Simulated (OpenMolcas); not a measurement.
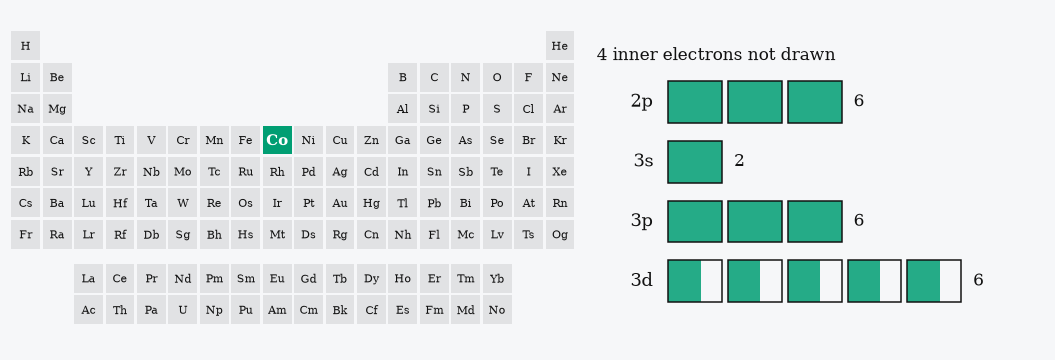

Left, the place of cobalt in the periodic table; right, the outer shells of the leading configuration of the lowest level: a box for each of the 2l + 1 orbitals, shaded by the share of the shell that is filled, with the electron count at the right.

## Multiconfigurational calculation: Co³⁺ (part 1 of 2)

System: Co³⁺, among 6 point charges of −1.6 e at 1.96 Å, octahedron (Oh), whose field is part of the energies.
Method: state-averaged CASSCF, active space 6 electrons in the shell 3d, basis ANO-RCC-VDZP, DKH2 scalar Hamiltonian, spin-orbit coupling by RASSI with atomic mean-field integrals (OpenMolcas).

### The input
```
&GATEWAY
Coord
1

Co 0.0 0.0 0.0
Basis=ANO-RCC-VDZP
Group=XYZ
NoMove
AngMom=0.0 0.0 0.0
AMFI
XField
3 Angstrom 0
1.960000 0.000000 0.000000 -1.600000
0.000000 1.960000 0.000000 -1.600000
0.000000 0.000000 1.960000 -1.600000
&SEWARD
&RASSCF
FileOrb=start.orb
Symmetry=1
Spin=5
nActEl=6 0 0
Inactive=3 6
Ras2=5 0
CIRoot=5 5 1
SDav=5
CIMx=300
Iter=120 100
PrWF=0.3
OrbListing=Nothing
MaxOrb=0
>>> COPY $Project.JobIph JOB001
&RASSCF
FileOrb=start.orb
Symmetry=1
Spin=3
nActEl=6 0 0
Inactive=3 6
Ras2=5 0
CIRoot=45 45 1
SDav=45
CIMx=300
Iter=120 100
PrWF=0.3
OrbListing=Nothing
MaxOrb=0
>>> COPY $Project.JobIph JOB002
&RASSCF
FileOrb=start.orb
Symmetry=1
Spin=1
nActEl=6 0 0
Inactive=3 6
Ras2=5 0
CIRoot=50 50 1
SDav=50
CIMx=300
Iter=120 100
PrWF=0.3
OrbListing=Nothing
MaxOrb=0
>>> COPY $Project.JobIph JOB003
&RASSI
NrOfJobIphs=3 5 45 50
1 2 3 4 5
1 2 3 4 5 6 7 8 9 10 11 12 13 14 15 16 17 18 19 20 21 22 23 24 25 26 27
28 29 30 31 32 33 34 35 36 37 38 39 40 41 42 43 44 45
1 2 3 4 5 6 7 8 9 10 11 12 13 14 15 16 17 18 19 20 21 22 23 24 25 26 27
28 29 30 31 32 33 34 35 36 37 38 39 40 41 42 43 44 45 46 47 48 49 50
IphNames
JOB001
JOB002
JOB003
EJob
SpinOrbit
DIPRint=1.0
SOCoupling=1000.0
Subsets=2
Property=9
'ANGMOM' 1 'ANGMOM' 2 'ANGMOM' 3 'MLTPL  1' 1 'MLTPL  1' 2 'MLTPL  1' 3
'AMFI' 1 'AMFI' 2 'AMFI' 3
SOProperty=3
'ANGMOM' 1 'ANGMOM' 2 'ANGMOM' 3
```

The file start.orb holds starting orbitals from an earlier step. A driver script formed the levels outside the program, from RASSI's spin-orbit matrix and the active-space energies, averaged over the components of each term or state.

Hardware: 1 thread of Arm Neoverse V1, 24 GiB of memory available, shared host.

Launched with:
```bash
OMP_NUM_THREADS=1 MOLCAS_MEM=1689 MOLCAS_PROJECT=a pymolcas a.inp > a.log  # once for each step of the input, in one work folder
```

### Log (extracts)
```
--- SEWARD ---
Basis set label: CO.ANO-RCC...5S4P2D1F.

      Electronic valence basis set:
      ------------------
      Associated Effective Charge  27.000000 au
      Associated Actual Charge     27.000000 au
      Nuclear Model: Point charge

      Shell  nPrim  nBasis  Cartesian Spherical Contaminant
         s      21       5        X
         p      15       4        X
         d      10       2                 X
         f       6       1                 X
                  Relativistic Douglas-Kroll-Hess integrals:
                    - DKH order of Hamiltonian: 2
                    - DKH order of Properties : 0
                  Atomic mean-field integrals
--- RASSCF ---
Wave function specifications:
      -----------------------------

      Number of closed shell electrons          18
      Number of electrons in active shells       6
      Max number of holes in RAS1 space          0
      Max nr of electrons in RAS3 space          0
      Number of inactive orbitals                9
      Number of active orbitals                  5
      Number of secondary orbitals              20
      Spin quantum number                      2.0
      State symmetry                             1
Orbital specifications:
      -----------------------

      Symmetry species                           1   2
                                                ag  au
      Frozen orbitals                            0   0
      Inactive orbitals                          3   6
      Active orbitals                            5   0
      RAS1 orbitals                              0   0
      RAS2 orbitals                              5   0
      RAS3 orbitals                              0   0
      Secondary orbitals                         7  13
      Deleted orbitals                           0   0
      Number of basis functions                 15  19
      Number of CSFs                             5
      Number of root(s) required                 5
      Iter CI   SX   CI       RASSCF       Energy    max ROT     max BLB   max BLB  Level Ln srch  Step   QN
          iter iter root      energy       change     param      element    value   shift minimum  type update
 Nr of preliminary CI iterations:   1
      Total energies have been shifted. Add                -1000.00 au
        1   1    6    0  -397.29047908    0.00E+00  -1.72E-01*   6  13 1  5.02E-01*  0.05   0.00    SX    NO
        2   1    5    0  -397.57048979   -2.80E-01* -5.51E-02    6  12 2  3.44E-01*  0.52   0.00    SX    NO
        3   1    5    0  -397.61528419   -4.48E-02* -2.60E-02    6  12 2 -9.55E-02*  0.32   0.00    SX    NO
        4   1    5    0  -397.62089655   -5.61E-03* -1.21E-02    6  12 2  5.40E-02*  0.40   0.00    SX    NO
        5   1    5    0  -397.62230572   -1.41E-03* -3.76E-03    6  12 2 -2.39E-02*  0.36   0.69    QN   YES
        6   1    3    0  -397.62268379   -3.78E-04*  9.12E-05    8  15 1  2.61E-04*  0.37   1.01    QN   YES
        7   1    3    0  -397.62268385   -6.04E-08*  2.64E-05    8  15 1  4.98E-05   0.37   1.24    QN   YES
        8   1    3    0  -397.62268386   -3.78E-09  -1.72E-06    3  12 2 -4.62E-06   0.37   1.05    QN   YES
      Convergence after  8 iterations
        9   1    3    0  -397.62268386   -2.82E-11  -1.72E-06    4  11 1 -5.88E-07   0.37   1.05    QN   YES
      Natural orbitals and occupation numbers for root  1
      sym 1:   1.000000   1.000000   1.000000   2.000000   1.000000
      Natural orbitals and occupation numbers for root  2
      sym 1:   1.000000   2.000000   1.000000   1.000000   1.000000
      Natural orbitals and occupation numbers for root  3
      sym 1:   2.000000   1.000000   1.000000   1.000000   1.000000
::    RASSCF root number  1 Total energy:  -1397.62879342
::    RASSCF root number  2 Total energy:  -1397.62879342
::    RASSCF root number  3 Total energy:  -1397.62879342
::    RASSCF root number  4 Total energy:  -1397.61351952
::    RASSCF root number  5 Total energy:  -1397.61351952
--- RASSCF ---
Wave function specifications:
      -----------------------------

      Number of closed shell electrons          18
      Number of electrons in active shells       6
      Max number of holes in RAS1 space          0
      Max nr of electrons in RAS3 space          0
      Number of inactive orbitals                9
      Number of active orbitals                  5
      Number of secondary orbitals              20
      Spin quantum number                      1.0
      State symmetry                             1
Orbital specifications:
      -----------------------

      Symmetry species                           1   2
                                                ag  au
      Frozen orbitals                            0   0
      Inactive orbitals                          3   6
      Active orbitals                            5   0
      RAS1 orbitals                              0   0
      RAS2 orbitals                              5   0
      RAS3 orbitals                              0   0
      Secondary orbitals                         7  13
      Deleted orbitals                           0   0
      Number of basis functions                 15  19
      Number of CSFs                            45
      Number of root(s) required                45
      Iter CI   SX   CI       RASSCF       Energy    max ROT     max BLB   max BLB  Level Ln srch  Step   QN
          iter iter root      energy       change     param      element    value   shift minimum  type update
 Nr of preliminary CI iterations:   1
      Total energies have been shifted. Add                -1000.00 au
        1   1    3    0  -397.44352559    0.00E+00   8.45E-03    8  15 1 -2.17E-02*  0.37   0.00    SX    NO
        2   1    5    0  -397.44421944   -6.94E-04* -2.10E-03    6  10 2 -1.76E-02*  0.35   0.00    SX    NO
        3   1    4    0  -397.44431159   -9.21E-05* -1.45E-03    6  10 2  4.73E-03*  0.36   0.00    SX    NO
        4   1    4    0  -397.44433023   -1.86E-05* -6.16E-04    6  10 2 -3.15E-03*  0.35   0.00    SX    NO
        5   1    4    0  -397.44433444   -4.21E-06* -2.14E-04    6  10 2  1.35E-03*  0.36   0.67    QN   YES
        6   1    3    0  -397.44433575   -1.31E-06*  3.77E-06    6  10 2 -2.45E-05   0.36   1.00    QN   YES
        7   1    3    0  -397.44433575   -6.63E-10   9.93E-07    6  10 2 -6.51E-06   0.36   1.29    QN   YES
      Convergence after  7 iterations
        8   1    3    0  -397.44433575   -3.46E-11   9.93E-07    8  15 1  1.04E-07   0.36   1.29    QN   YES
      Natural orbitals and occupation numbers for root  1
      sym 1:   1.737667   1.352712   0.803573   1.558580   0.547468
      Natural orbitals and occupation numbers for root  2
      sym 1:   1.738555   1.344766   0.810382   1.565076   0.541221
      Natural orbitals and occupation numbers for root  3
      sym 1:   1.267371   1.737318   0.441744   1.639845   0.913721
::    RASSCF root number  1 Total energy:  -1397.51708862
::    RASSCF root number  2 Total energy:  -1397.51708862
::    RASSCF root number  3 Total energy:  -1397.51708862
::    RASSCF root number  4 Total energy:  -1397.51217750
::    RASSCF root number  5 Total energy:  -1397.51217750
::    RASSCF root number  6 Total energy:  -1397.51217750
::    RASSCF root number  7 Total energy:  -1397.50619523
::    RASSCF root number  8 Total energy:  -1397.50619523
::    RASSCF root number  9 Total energy:  -1397.50619523
::    RASSCF root number 10 Total energy:  -1397.50222095
::    RASSCF root number 11 Total energy:  -1397.50222095
::    RASSCF root number 12 Total energy:  -1397.49484757
::    RASSCF root number 13 Total energy:  -1397.49484757
::    RASSCF root number 14 Total energy:  -1397.49484757
::    RASSCF root number 15 Total energy:  -1397.48938445
::    RASSCF root number 16 Total energy:  -1397.48938445
::    RASSCF root number 17 Total energy:  -1397.48938445
::    RASSCF root number 18 Total energy:  -1397.48472039
::    RASSCF root number 19 Total energy:  -1397.48450959
::    RASSCF root number 20 Total energy:  -1397.48450959
::    RASSCF root number 21 Total energy:  -1397.48450959
::    RASSCF root number 22 Total energy:  -1397.48079068
::    RASSCF root number 23 Total energy:  -1397.48079068
::    RASSCF root number 24 Total energy:  -1397.48079068
::    RASSCF root number 25 Total energy:  -1397.47438358
::    RASSCF root number 26 Total energy:  -1397.47438358
::    RASSCF root number 27 Total energy:  -1397.46812269
::    RASSCF root number 28 Total energy:  -1397.46725930
::    RASSCF root number 29 Total energy:  -1397.46725930
::    RASSCF root number 30 Total energy:  -1397.46725930
--- RASSCF ---
Wave function specifications:
      -----------------------------

      Number of closed shell electrons          18
      Number of electrons in active shells       6
      Max number of holes in RAS1 space          0
      Max nr of electrons in RAS3 space          0
      Number of inactive orbitals                9
      Number of active orbitals                  5
      Number of secondary orbitals              20
      Spin quantum number                      0.0
      State symmetry                             1
Orbital specifications:
      -----------------------

      Symmetry species                           1   2
                                                ag  au
      Frozen orbitals                            0   0
      Inactive orbitals                          3   6
      Active orbitals                            5   0
      RAS1 orbitals                              0   0
      RAS2 orbitals                              5   0
      RAS3 orbitals                              0   0
      Secondary orbitals                         7  13
      Deleted orbitals                           0   0
      Number of basis functions                 15  19
      Number of CSFs                            50
      Number of root(s) required                50
      Iter CI   SX   CI       RASSCF       Energy    max ROT     max BLB   max BLB  Level Ln srch  Step   QN
          iter iter root      energy       change     param      element    value   shift minimum  type update
 Nr of preliminary CI iterations:   1
      Total energies have been shifted. Add                -1000.00 au
        1   1    3    0  -397.35556612    0.00E+00  -3.63E-03    8  15 1 -9.30E-03*  0.35   0.00    SX    NO
        2   1    5    0  -397.35573753   -1.71E-04* -9.37E-04    6  10 2 -8.81E-03*  0.34   0.00    SX    NO
        3   1    4    0  -397.35576126   -2.37E-05* -6.47E-04    6  10 2  2.48E-03*  0.35   0.00    SX    NO
        4   1    4    0  -397.35576624   -4.99E-06*  2.82E-04    6  10 2 -1.64E-03*  0.34   0.00    SX    NO
        5   1    4    0  -397.35576742   -1.18E-06*  9.87E-05    6  10 2  7.21E-04*  0.35   0.67    QN   YES
        6   1    3    0  -397.35576780   -3.80E-07*  1.58E-06    6  10 2 -1.20E-05   0.35   1.00    QN   YES
        7   1    2    0  -397.35576780   -1.43E-10  -4.08E-07    6  10 2 -3.03E-06   0.35   1.35    QN   YES
      Convergence after  7 iterations
        8   1    2    0  -397.35576780   -1.02E-11  -4.08E-07    6  10 2  8.93E-08   0.35   1.35    QN   YES
      Natural orbitals and occupation numbers for root  1
      sym 1:   1.871519   1.871519   0.192722   1.871519   0.192722
      Natural orbitals and occupation numbers for root  2
      sym 1:   1.173644   1.736794   0.841095   1.914331   0.334135
      Natural orbitals and occupation numbers for root  3
      sym 1:   1.079279   1.913087   0.927845   1.832356   0.247433
::    RASSCF root number  1 Total energy:  -1397.46936925
::    RASSCF root number  2 Total energy:  -1397.46180527
::    RASSCF root number  3 Total energy:  -1397.46180527
::    RASSCF root number  4 Total energy:  -1397.46180527
::    RASSCF root number  5 Total energy:  -1397.45440683
::    RASSCF root number  6 Total energy:  -1397.45440683
::    RASSCF root number  7 Total energy:  -1397.45440683
::    RASSCF root number  8 Total energy:  -1397.44645535
::    RASSCF root number  9 Total energy:  -1397.44645535
::    RASSCF root number 10 Total energy:  -1397.44358816
::    RASSCF root number 11 Total energy:  -1397.44319211
::    RASSCF root number 12 Total energy:  -1397.44248032
::    RASSCF root number 13 Total energy:  -1397.44248032
::    RASSCF root number 14 Total energy:  -1397.44248032
::    RASSCF root number 15 Total energy:  -1397.43958002
::    RASSCF root number 16 Total energy:  -1397.43958002
::    RASSCF root number 17 Total energy:  -1397.43958002
::    RASSCF root number 18 Total energy:  -1397.43447642
::    RASSCF root number 19 Total energy:  -1397.43447642
::    RASSCF root number 20 Total energy:  -1397.42786622
::    RASSCF root number 21 Total energy:  -1397.42786622
::    RASSCF root number 22 Total energy:  -1397.42786622
::    RASSCF root number 23 Total energy:  -1397.40525195
::    RASSCF root number 24 Total energy:  -1397.39881961
::    RASSCF root number 25 Total energy:  -1397.39881961
::    RASSCF root number 26 Total energy:  -1397.39881961
::    RASSCF root number 27 Total energy:  -1397.38526527
::    RASSCF root number 28 Total energy:  -1397.38526527
::    RASSCF root number 29 Total energy:  -1397.35944027
::    RASSCF root number 30 Total energy:  -1397.35671361
```

(Continued in part 2.) Outcome of the run: converged.

Run time: the OpenMolcas run behind this took 22 s (wall time) on one thread of Arm Neoverse V1. The machine was shared with other jobs, which can slow a run.
